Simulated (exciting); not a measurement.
# The Na K absorption edge of NaYS₂ from the Bethe–Salpeter equation

NaYS₂ in the trigonal space group R3̄m, with a = 3.960 Å and c = 19.867 Å. The absorbing Na atom has six S at 2.91 Å as nearest neighbours. The all-electron program exciting solved the Bethe–Salpeter equation for the Na K edge on LDA bands, with 36 empty bands on 3 × 3 × 3 k-points and a Lorentzian half width of 0.45 eV. The legend names which part of the interaction between the excited electron and the core hole is kept.

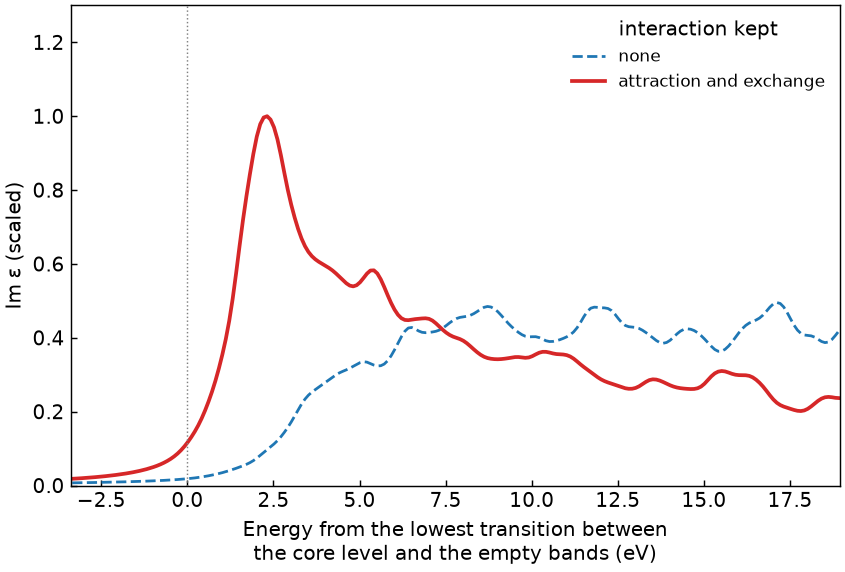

Of the absorption drawn, the part below 3 eV rises from 3 to 24 %: the attraction between the electron and the hole moves weight down. The first bright line lies 0.6 eV above the plot's zero. On 27 k-points such energies aren't converged. Fine structure above the first lines is partly a ripple of the mesh.

Unless a measurement is named, the values are calculated.

Wall times in the study that this comes from, which may hold more runs than are used here (exciting, LDA, LAPW, NaYS2, 4 atoms, k-mesh 3×3×3), on shared hosts:

| run | empty bands | hardware | runs | wall time |
| --- | --- | --- | --- | --- |
| SCF | – | 2 MPI ranks of AMD EPYC 9R14 (Zen 4) | 2 | 26 s each |
| core-level BSE | 36 | 2 MPI ranks of AMD EPYC 9R14 (Zen 4) | 1 | 16 min |
| independent-particle core spectrum, from stored matrix elements | 36 | 2 threads of AMD EPYC 9R14 (Zen 4) | 1 | 3 s |

Each time is that of one step. Some steps read the files of earlier runs, which need not all be listed here.
